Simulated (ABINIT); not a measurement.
Positron calculation, with input and output: HfBi$_{3}$ (part 1 of 2)

- system: HfBi$_{3}$ (I4/mmm, 4 atoms in the cell)
- method: Kohn-Sham DFT of a periodic cell, LDA, JTH PAW LDA v2.0 sp, no spin polarisation (ABINIT 10.8.3)

The structure derives from a Materials Project entry.

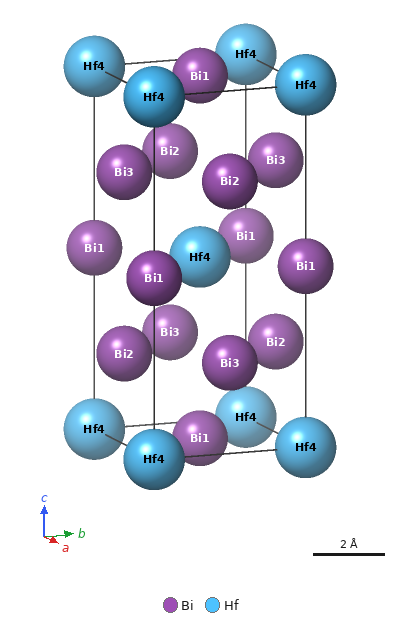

The structure as given in the input (spheres-only view of the cell 2 times as large as that of the calculation, set on its symmetry axes, seen slightly off an axis; atoms are numbered from 1 in the order of the input). An atom can appear more than once, as a periodic image.

### Summary

```csv
quantity,value
outcome,converged
space group (tolerance 0.01 Å),I4/mmm (139)
electrons treated,27
free energy,−1839.5665 eV
positron lifetime (one of the program's estimates),182.5 ps
Fermi energy,−5.895 eV
gap on the k-point mesh,none (metallic)
pressure,−4.81 GPa
largest force (length of the vector),under 0.001 eV/Å
hardware,"1 thread of Intel Xeon (Granite Rapids), 128 GiB of memory available, shared host"
wall time,32 s
peak memory,0.14 GiB
```

### Notes

Points of doubt noted for this run: cutoff too low for stress; PAW basis incomplete for positron. Spin–orbit coupling is left out, which matters for Bi and Hf.

### The input
```
# Datasets
ndtset 2

# Pseudopotentials
pp_dirpath "./"
pseudos "Bi.LDA_PW-JTH_sp.xml, Hf.LDA_PW-JTH.xml"

# Structure
structure "poscar:POSCAR"
natom 4

# Plane-wave basis
ecut 13.0
pawecutdg 26.0

# Exchange and correlation
ixc 7

# SCF cycle
nstep 80

# Output
iomode 3
prteig 0
prtebands 0
prtwf 0

# Dataset 1: electrons
kptopt1 1
ngkpt1 6 6 6
nshiftk1 1
shiftk1 0.0 0.0 0.0
nband1 18
occopt1 6
tsmear1 0.00499791
tolvrs1 1.0e-10
prtden1 1

# Dataset 2: positron in the electrons' density
positron2 1
ixcpositron2 3
getden2 1
kptopt2 0
nkpt2 1
kpt2 0.0 0.0 0.0
nband2 1
occopt2 2
occ2 1.0
posocc2 1.0
toldfe2 1.0e-7
nline2 10
nnsclo2 2
optforces2 0
optstress2 0
prtden2 0
```

### File POSCAR
```
HfBi3
1.0
   -2.3154630000      2.3154630000      5.2652240000
    2.3154630000     -2.3154630000      5.2652240000
    2.3154630000      2.3154630000     -5.2652240000
Bi Hf
3 1
Direct
    0.5000000000      0.5000000000      0.0000000000  Bi
    0.2500000000      0.7500000000      0.5000000000  Bi
    0.7500000000      0.2500000000      0.5000000000  Bi
    0.0000000000      0.0000000000      0.0000000000  Hf
```

Run as:
```bash
abinit run.abi > log 2>&1
```

### The program's output
```
.Version 10.8.3 of ABINIT
 DATASET    1 : space group I4/m m m (#139); Bravais tI (body-center tetrag.)
================================================================================
 Values of the parameters that define the memory need for DATASET  1.
     intxc =       0    ionmov =       0      iscf =      17    lmnmax =      18
     lnmax =       6     mgfft =      40  mpssoang =       3    mqgrid =    3001
     natom =       4  nloc_mem =       2    nspden =       1   nspinor =       1
    nsppol =       1      nsym =      16    n1xccc =       1    ntypat =       2
    occopt =       6   xclevel =       1
       mpw =        1714          nfft =       64000          nkpt =          30
 PAW method is used; the additional fine FFT grid is defined by:
   mgfftf=        54    nfftf =    157464
================================================================================
================================================================================

 DATASET    2 : space group I4/m m m (#139); Bravais tI (body-center tetrag.)
================================================================================
 Values of the parameters that define the memory need for DATASET  2.
     intxc =       0    ionmov =       0      iscf =      17    lmnmax =      18
     lnmax =       6     mgfft =      40  mpssoang =       3    mqgrid =    3001
     natom =       4  nloc_mem =       2    nspden =       1   nspinor =       1
    nsppol =       1      nsym =      16    n1xccc =       1    ntypat =       2
    occopt =       2   xclevel =       1
       mpw =         845          nfft =       64000          nkpt =           1
 PAW method is used; the additional fine FFT grid is defined by:
   mgfftf=        54    nfftf =    157464
================================================================================
================================================================================

--------------------------------------------------------------------------------
------------- Echo of variables that govern the present computation ------------
--------------------------------------------------------------------------------
 -outvars: echo values of preprocessed input variables --------
            acell      1.0000000000E+00  1.0000000000E+00  1.0000000000E+00 Bohr
              amu      2.08980370E+02  1.78490000E+02
             ecut      1.30000000E+01 Hartree
           getden1          0
           getden2          1
              ixc           7
      ixcpositron1          1
      ixcpositron2          3
           jdtset        1    2
           kptopt1          1
           kptopt2          0
         kptrlatt        6    0    0      0    6    0      0    0    6
          kptrlen1     5.25070911E+01
          kptrlen2     3.00000000E+01
            natom           4
            nband1         18
            nband2          1
           ndtset           2
            ngfft          40      40      40
          ngfftdg          54      54      54
             nkpt1         30
             nkpt2          1
            nline1          4
            nline2         10
           nnsclo1          0
           nnsclo2          2
            nstep          80
             nsym          16
           ntypat           2
           occopt1          6
           occopt2          2
        optforces1          2
        optforces2          0
        optstress1          1
        optstress2          0
        pawecutdg      2.60000000E+01 Hartree
         positron1          0
         positron2          1
           prtden1          1
           prtden2          0
        prtebands           0
           prteig           0
            prtwf           0
            rprim     -4.3755909247E+00  4.3755909247E+00  9.9498313516E+00
                       4.3755909247E+00 -4.3755909247E+00  9.9498313516E+00
                       4.3755909247E+00  4.3755909247E+00 -9.9498313516E+00
           shiftk1     0.00000000E+00  0.00000000E+00  0.00000000E+00
           shiftk2     5.00000000E-01  5.00000000E-01  5.00000000E-01
          spgroup         139
           toldfe1     0.00000000E+00 Hartree
           toldfe2     1.00000000E-07 Hartree
           tolvrs1     1.00000000E-10
           tolvrs2     0.00000000E+00
           tsmear1     4.99791000E-03 Hartree
           tsmear2     1.00000000E-02 Hartree
            typat      1  1  1  2
           useylm           1
           xangst      2.8095025285E-17  2.8095025285E-17  5.2652240000E+00
                       2.3154630000E+00 -2.1293574508E-16  2.6326120000E+00
                       0.0000000000E+00  2.3154630000E+00  2.6326120000E+00
                       0.0000000000E+00  0.0000000000E+00  0.0000000000E+00
            xcart      5.3091903289E-17  5.3091903289E-17  9.9498313516E+00
                       4.3755909247E+00 -4.0239024061E-16  4.9749156758E+00
                       0.0000000000E+00  4.3755909247E+00  4.9749156758E+00
                       0.0000000000E+00  0.0000000000E+00  0.0000000000E+00
             xred      5.0000000000E-01  5.0000000000E-01  1.2133653306E-17
                       2.5000000000E-01  7.5000000000E-01  5.0000000000E-01
                       7.5000000000E-01  2.5000000000E-01  5.0000000000E-01
                       0.0000000000E+00  0.0000000000E+00  0.0000000000E+00
            znucl       83.00000   72.00000

================================================================================

 chkinp: Checking input parameters for consistency, jdtset=   1.

 chkinp: Checking input parameters for consistency, jdtset=   2.

================================================================================
== DATASET  1 ==================================================================

--- !DatasetInfo
iteration_state: {dtset: 1, }
dimensions: {natom: 4, nkpt: 30, mband: 18, nsppol: 1, nspinor: 1, nspden: 1, mpw: 1714, }
cutoff_energies: {ecut:  13.0, pawecutdg:  26.0, }
electrons: {nelect:   2.70000000E+01, charge:   0.00000000E+00, occopt:   6.00000000E+00, tsmear:   4.99791000E-03, }
meta: {optdriver: 0, ionmov: 0, optcell: 0, iscf: 17, paral_kgb: 0, }
...

 Exchange-correlation functional for the present dataset will be:
  LDA: Perdew-Wang 92 LSD fit to Ceperley-Alder data - ixc=7
  J.P.Perdew and Y.Wang, PRB 45, 13244 (1992)

 Real(R)+Recip(G) space primitive vectors, cartesian coordinates (Bohr,Bohr^-1):
 R(1)= -4.3755909  4.3755909  9.9498314  G(1)=  0.0000000  0.1142703  0.0502521
 R(2)=  4.3755909 -4.3755909  9.9498314  G(2)=  0.1142703  0.0000000  0.0502521
 R(3)=  4.3755909  4.3755909 -9.9498314  G(3)=  0.1142703  0.1142703  0.0000000
 Unit cell volume ucvol=  7.6198976E+02 bohr^3
 Angles (23,13,12)=  1.36144647E+02  1.36144647E+02  6.37567877E+01 degrees

 Coarse grid specifications (used for wave-functions):

 getcut: wavevector=  0.0000  0.0000  0.0000  ngfft=  40  40  40
         ecut(hartree)=     13.000   => boxcut(ratio)=   2.10563

 Fine grid specifications (used for densities):

 getcut: wavevector=  0.0000  0.0000  0.0000  ngfft=  54  54  54
         ecut(hartree)=     26.000   => boxcut(ratio)=   2.00904

--- Pseudopotential description ------------------------------------------------
- pspini: atom type   1  psp file is ./Bi.LDA_PW-JTH_sp.xml
 Pseudopotential format is: paw10
 basis_size (lnmax)=  4 (lmn_size=  8), orbitals=   0   0   1   1
 Spheres core radius: rc_sph= 2.90574018
 Shapefunction is SIN type: shapef(r)=[sin(pi*r/rshp)/(pi*r/rshp)]**2
 Radius for shape functions =  2.20555141
 Compensation charge density is not taken into account in XC energy/potential

- pspini: atom type   2  psp file is ./Hf.LDA_PW-JTH.xml
 Pseudopotential format is: paw10
 basis_size (lnmax)=  6 (lmn_size= 18), orbitals=   0   0   1   1   2   2
 Spheres core radius: rc_sph= 2.41119446
 Shapefunction is SIN type: shapef(r)=[sin(pi*r/rshp)/(pi*r/rshp)]**2
 Radius for shape functions =  2.41119446
 Compensation charge density is not taken into account in XC energy/potential

   1.11769208E+04                                ecore*ucvol(ha*bohr**3)
--------------------------------------------------------------------------------

================================================================================

--- !BeginCycle
iteration_state: {dtset: 1, }
solver: {iscf: 17, nstep: 80, nline: 4, wfoptalg: 10, }
tolerances: {tolvrs: 1.00E-10, }
...

     iter   Etot(hartree)      deltaE(h)  residm     nres2
 ETOT  1  -66.891898673657    -6.689E+01 5.352E+00 1.265E+00
 ETOT  2  -67.606074682528    -7.142E-01 2.962E-02 4.491E-01
 ETOT  3  -67.602867497378     3.207E-03 1.655E-02 9.591E-02
 ETOT  4  -67.603065933708    -1.984E-04 5.504E-03 3.395E-02
 ETOT  5  -67.602810819246     2.551E-04 2.999E-03 3.067E-04
 ETOT  6  -67.602823565706    -1.275E-05 2.346E-03 1.230E-04
 ETOT  7  -67.602822465453     1.100E-06 2.395E-03 8.282E-06
 ETOT  8  -67.602822488624    -2.317E-08 1.045E-03 5.606E-07
 ETOT  9  -67.602822495483    -6.858E-09 7.052E-04 4.267E-08
 ETOT 10  -67.602822498154    -2.671E-09 7.936E-04 5.823E-09
 ETOT 11  -67.602822498998    -8.442E-10 4.432E-04 7.219E-10
 ETOT 12  -67.602822499255    -2.568E-10 4.291E-04 3.790E-11

 At SCF step   12       nres2   =  3.79E-11 < tolvrs=  1.00E-10 =>converged.

 Cartesian components of stress tensor (hartree/bohr^3)
  sigma(1 1)=  1.64310851E-04  sigma(3 2)=  0.00000000E+00
  sigma(2 2)=  1.64310851E-04  sigma(3 1)=  0.00000000E+00
  sigma(3 3)=  1.61834606E-04  sigma(2 1)=  0.00000000E+00

--- !ResultsGS
iteration_state: {dtset: 1, }
comment   : Summary of ground state results
lattice_vectors:
- [ -4.3755909,   4.3755909,   9.9498314, ]
- [  4.3755909,  -4.3755909,   9.9498314, ]
- [  4.3755909,   4.3755909,  -9.9498314, ]
lattice_lengths: [  11.71711,   11.71711,   11.71711, ]
lattice_angles: [136.145, 136.145,  63.757, ] # degrees, (23, 13, 12)
lattice_volume:   7.6198976E+02
convergence: {deltae: -2.568E-10, res2:  3.790E-11, residm:  4.291E-04, diffor: null, }
etotal    :  -6.76028225E+01
entropy   :   0.00000000E+00
fermie    :  -2.16650349E-01
cartesian_stress_tensor: # hartree/bohr^3
- [  1.64310851E-04,   0.00000000E+00,   0.00000000E+00, ]
- [  0.00000000E+00,   1.64310851E-04,   0.00000000E+00, ]
- [  0.00000000E+00,   0.00000000E+00,   1.61834606E-04, ]
pressure_GPa:  -4.8099E+00
xred      :
- [  5.0000E-01,   5.0000E-01,   1.2134E-17, Bi]
- [  2.5000E-01,   7.5000E-01,   5.0000E-01, Bi]
- [  7.5000E-01,   2.5000E-01,   5.0000E-01, Bi]
- [  0.0000E+00,   0.0000E+00,   0.0000E+00, Hf]
cartesian_forces: # hartree/bohr
- [ -0.00000000E+00,  -0.00000000E+00,  -0.00000000E+00, ]
- [ -0.00000000E+00,  -0.00000000E+00,  -0.00000000E+00, ]
- [ -0.00000000E+00,  -0.00000000E+00,  -0.00000000E+00, ]
- [ -0.00000000E+00,  -0.00000000E+00,  -0.00000000E+00, ]
force_length_stats: {min:   0.00000000E+00, max:   0.00000000E+00, mean:   0.00000000E+00, }
...

 Integrated electronic density in atomic spheres:
 ------------------------------------------------
 Atom  Sphere_radius  Integrated_density
    1        2.90574          3.65161803
    2        2.90574          3.57392458
    3        2.90574          3.57392458
    4        2.41119          9.28875159

================================================================================

 ----iterations are completed or convergence reached----

 Mean square residual over all n,k,spin=   23.180E-07; max=  42.909E-05
 reduced coordinates (array xred) for    4 atoms
       0.500000000000      0.500000000000      0.000000000000
       0.250000000000      0.750000000000      0.500000000000
       0.750000000000      0.250000000000      0.500000000000
       0.000000000000      0.000000000000      0.000000000000
 rms dE/dt=  0.0000E+00; max dE/dt=  0.0000E+00; dE/dt below (all hartree)
    1       0.000000000000      0.000000000000      0.000000000000
    2       0.000000000000      0.000000000000      0.000000000000
    3       0.000000000000      0.000000000000      0.000000000000
    4       0.000000000000      0.000000000000      0.000000000000

 cartesian coordinates (angstrom) at end:
    1      0.00000000000000     0.00000000000000     5.26522400000000
    2      2.31546300000000    -0.00000000000000     2.63261200000000
    3      0.00000000000000     2.31546300000000     2.63261200000000
    4      0.00000000000000     0.00000000000000     0.00000000000000
```
